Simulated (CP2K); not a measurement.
# PBE0/aug-cc-pVTZ run of PH3 (phosphine)

What is the energy change on altering one bond length of PH3 (phosphine) at PBE0/aug-cc-pVTZ? 

The results are computed with CP2K 2026.2.

**Experimental background.**

NIST CCCBDB quotes, for the gas: dipole moment 0.58 D.

The results are compared with them further down.

## (1) The molecule

PH3: 4 atoms, total charge 0, spin state singlet. As SMILES, `P`. The coordinates come from a PBE0-D4/def2-TZVP relaxation.

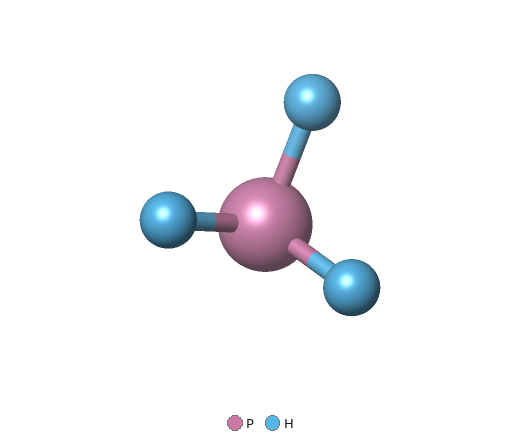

Viewed from a chosen angle; phosphorus pink, hydrogen blue.

## (2) The energy at PBE0/aug-cc-pVTZ

The input, molecule.xyz:

```xyz
4

P      0.346000    -0.326500    -0.332800
H      0.630900    -0.034000     1.027000
H     -1.005500    -0.663000    -0.057200
H      0.028700     1.023500    -0.636900
```

The input, job.inp:

```
&GLOBAL
   PROJECT_NAME job
   RUN_TYPE ENERGY
   PRINT_LEVEL MEDIUM
&END GLOBAL

&FORCE_EVAL
   METHOD QUICKSTEP
   &DFT
      BASIS_SET_FILE_NAME ./aug_cc_pvtz.basis
      POTENTIAL_FILE_NAME POTENTIAL
      &QS
         METHOD GAPW
         EPS_DEFAULT 1.0E-10
      &END QS
      &MGRID
         CUTOFF 280
         REL_CUTOFF 50
         NGRIDS 4
      &END MGRID
      &POISSON
         PERIODIC NONE
         POISSON_SOLVER MULTIPOLE
      &END POISSON
      &SCF
         SCF_GUESS ATOMIC
         EPS_SCF 1.0E-07
         MAX_SCF 80
         ADDED_MOS 3
         &DIAGONALIZATION
            ALGORITHM STANDARD
         &END DIAGONALIZATION
         &MIXING
            METHOD DIRECT_P_MIXING
            ALPHA 0.4
         &END MIXING
      &END SCF
      &XC
         &XC_FUNCTIONAL
            &HYB_GGA_XC_PBEH
            &END HYB_GGA_XC_PBEH
         &END XC_FUNCTIONAL
         &HF
            FRACTION 0.25
            &SCREENING
               EPS_SCHWARZ 1.0E-10
            &END SCREENING
            &MEMORY
               MAX_MEMORY 1050
            &END MEMORY
         &END HF
      &END XC
      &PRINT
         &MOMENTS
            PERIODIC F
            REFERENCE COM
            MAX_MOMENT 1
         &END MOMENTS
         &MO ON
            ENERGIES T
            OCCUPATION_NUMBERS T
            NDIGITS 6
            &EACH
               QS_SCF 0
            &END EACH
            ADD_LAST NUMERIC
         &END MO
         &LOWDIN ON
         &END LOWDIN
         &HIRSHFELD OFF
         &END HIRSHFELD
      &END PRINT
   &END DFT
   &SUBSYS
      &CELL
         ABC 10.2 10.3 10.3
         PERIODIC NONE
      &END CELL
      &TOPOLOGY
         COORD_FILE_NAME molecule.xyz
         COORD_FILE_FORMAT XYZ
         &CENTER_COORDINATES
         &END CENTER_COORDINATES
      &END TOPOLOGY
      &KIND P
         BASIS_SET aug-cc-pVTZ
         POTENTIAL ALL
         LEBEDEV_GRID 194
         RADIAL_GRID 100
      &END KIND
      &KIND H
         BASIS_SET aug-cc-pVTZ
         POTENTIAL ALL
         LEBEDEV_GRID 194
         RADIAL_GRID 100
      &END KIND
   &END SUBSYS
&END FORCE_EVAL
```

Command:

```sh
$ OMP_NUM_THREADS=1 cp2k.psmp -i job.inp > job.out 2>&1
```

Standard output, cut to the lines that bear on the results:

```text
CP2K| version string:                                       CP2K version 2026.2
[...]
 GLOBAL| Method name                                                        CP2K
[...]
 GLOBAL| Run type                                                         ENERGY
[...]
 DFT| Spin restricted Kohn-Sham (RKS) calculation                            RKS
 DFT| Multiplicity                                                             1
[...]
 DFT| Charge                                                                   0
[...]
 FUNCTIONAL| HYB_GGA_XC_PBEH:
[...]
 QS| Method:                                                                GAPW
[...]
 QS| Density cutoff [a.u.]:                                                140.0
[...]
 QS| Relative density cutoff [a.u.]:                                        25.0
[...]
                             - Atoms:                                          4
[...]
                             - Spherical basis functions:                    119
[...]
 Number of electrons:                                                         18
[...]
     1 P_Mix/Diag. 0.40E+00   18.2     0.94344988      -342.9985835190 -3.43E+02
[...]
    13 DIIS/Diag.  0.59E-07    2.4     0.00000004      -343.0202800155 -2.27E-13
  *** SCF run converged in    13 steps ***
[...]
  Overlap energy of the core charge distribution:               0.00000025770792
  Self energy of the core charge distribution:               -151.83916175828861
  Core Hamiltonian energy:                                   -192.26059452797389
  Hartree energy:                                              33.06282853744302
  Exchange-correlation energy:                                 -2.94514790654272
  Hartree-Fock Exchange energy:                                -5.90847311780019
[...]
                     Mulliken Population Analysis
 #  Atom  Element  Kind  Atomic population                           Net charge
       1     P        1         15.216499                             -0.216499
       2     H        2          0.927861                              0.072139
       3     H        2          0.927774                              0.072226
       4     H        2          0.927866                              0.072134
 # Total charge                             18.000000                 -0.000000
[...]
  Dipole moment [Debye]
    X= -0.4073849E+00 Y=  0.3839104E+00 Z=  0.3912029E+00  Total=      0.6829271
 ENERGY| Total FORCE_EVAL ( QS ) energy [hartree]           -343.020280015511673
[...]
```

Wall time 49 s (1 thread of Intel Xeon Platinum 8488C (Sapphire Rapids), shared host); peak memory 0.82 GiB.

## (3) The distorted shape, same level

The input, molecule.xyz:

```xyz
4

P      0.504648    -1.001493    -0.180752
H      0.789548    -0.708993     1.179048
H     -0.846852    -1.337993     0.094848
H      0.028700     1.023500    -0.636900
```

The input, run.inp:

```
&global
 project run
 run_type ENERGY
 print_level MEDIUM
&end global

&force_eval
 method QS
 &dft
  basis_set_file_name ./aug_cc_pvtz.basis
  potential_file_name POTENTIAL
  ! Quickstep
  &qs
   method GAPW
   eps_default 1.0E-10
  &end qs
  ! real-space grids
  &mgrid
   cutoff 280
   rel_cutoff 50
   ngrids 4
  &end mgrid
  ! cluster boundary conditions
  &poisson
   periodic NONE
   poisson_solver MULTIPOLE
  &end poisson
  &scf
   scf_guess ATOMIC
   eps_scf 1.0E-07
   max_scf 150
   added_mos 5
   &diagonalization
    algorithm STANDARD
   &end diagonalization
   &mixing
    method DIRECT_P_MIXING
    alpha 0.4
   &end mixing
  &end scf
  &xc
   &xc_functional
    &hyb_gga_xc_pbeh
    &end hyb_gga_xc_pbeh
   &end xc_functional
   &hf
    fraction 0.25
    &screening
     eps_schwarz 1.0E-10
    &end screening
    &memory
     max_memory 1050
    &end memory
   &end hf
  &end xc
  ! extra output
  &print
   &moments
    periodic F
    reference COM
    max_moment 1
   &end moments
   &mo ON
    energies T
    occupation_numbers T
    ndigits 6
    &each
     qs_scf 0
    &end each
    add_last NUMERIC
   &end mo
   &lowdin ON
   &end lowdin
   &hirshfeld OFF
   &end hirshfeld
  &end print
 &end dft
 ! atoms, cell and kinds
 &subsys
  ! vacuum box
  &cell
   abc 10.2 11 10.4
   periodic NONE
  &end cell
  &topology
   coord_file_name molecule.xyz
   coord_file_format XYZ
   &center_coordinates
   &end center_coordinates
  &end topology
  &kind P
   basis_set aug-cc-pVTZ
   potential ALL
   lebedev_grid 194
   radial_grid 100
  &end kind
  &kind H
   basis_set aug-cc-pVTZ
   potential ALL
   lebedev_grid 194
   radial_grid 100
  &end kind
 &end subsys
&end force_eval
```

Command:

```sh
$ OMP_NUM_THREADS=1 cp2k.psmp -i run.inp -o run.out
```

Standard output, cut to the lines that bear on the results:

```text
CP2K| version string:                                       CP2K version 2026.2
[...]
 GLOBAL| Method name                                                        CP2K
[...]
 GLOBAL| Run type                                                         ENERGY
[...]
 DFT| Spin restricted Kohn-Sham (RKS) calculation                            RKS
 DFT| Multiplicity                                                             1
[...]
 DFT| Charge                                                                   0
[...]
 FUNCTIONAL| HYB_GGA_XC_PBEH:
[...]
 QS| Method:                                                                GAPW
[...]
 QS| Density cutoff [a.u.]:                                                140.0
[...]
 QS| Relative density cutoff [a.u.]:                                        25.0
[...]
                             - Atoms:                                          4
[...]
                             - Spherical basis functions:                    119
[...]
 Number of electrons:                                                         18
[...]
     1 P_Mix/Diag. 0.40E+00   17.1     0.94648833      -342.8259283159 -3.43E+02
[...]
    14 DIIS/Diag.  0.12E-06    2.6     0.00000007      -342.9455196981 -1.14E-13
  *** SCF run converged in    14 steps ***
[...]
  Overlap energy of the core charge distribution:               0.00000017175512
  Self energy of the core charge distribution:               -151.83916175828861
  Core Hamiltonian energy:                                   -192.49212315913439
  Hartree energy:                                              33.28457230024242
  Exchange-correlation energy:                                 -2.85571017862850
  Hartree-Fock Exchange energy:                                -5.87268445512270
[...]
                     Mulliken Population Analysis
 #  Atom  Element  Kind  Atomic population                           Net charge
       1     P        1         15.154563                             -0.154563
       2     H        2          0.925935                              0.074065
       3     H        2          0.925936                              0.074064
       4     H        2          0.993566                              0.006434
 # Total charge                             18.000000                 -0.000000
[...]
 ENERGY| Total FORCE_EVAL ( QS ) energy [hartree]           -342.945519698090720
[...]
```

It took 51 s on 1 thread of Intel Xeon Platinum 8488C (Sapphire Rapids), shared host; peak memory 0.88 GiB.

## (4) What came out

At PBE0/aug-cc-pVTZ:

```
                                                         quantity          value
                                        first shape: total energy  -343.02028 Eh
                                       first shape: dipole moment         0.68 D
                                         first shape: HOMO energy       -7.87 eV
                                         first shape: LUMO energy       -0.16 eV
                                       first shape: HOMO–LUMO gap        7.71 eV
                                    distorted shape: total energy  -342.94552 Eh
                                   distorted shape: dipole moment         0.82 D
                                     distorted shape: HOMO energy       -7.90 eV
                                     distorted shape: LUMO energy       -2.27 eV
                                   distorted shape: HOMO–LUMO gap        5.63 eV
energy change with the P1–H4 bond stretched from 1.420 to 2.130 Å       2.034 eV
```

**Reading.** With the P1–H4 bond stretched from 1.420 to 2.130 Å the energy rises by 2.03 eV (47 kcal/mol). Experiment gives 0.58 D for the dipole moment (NIST CCCBDB), so the computed value is 0.10 D (18 %) too high.
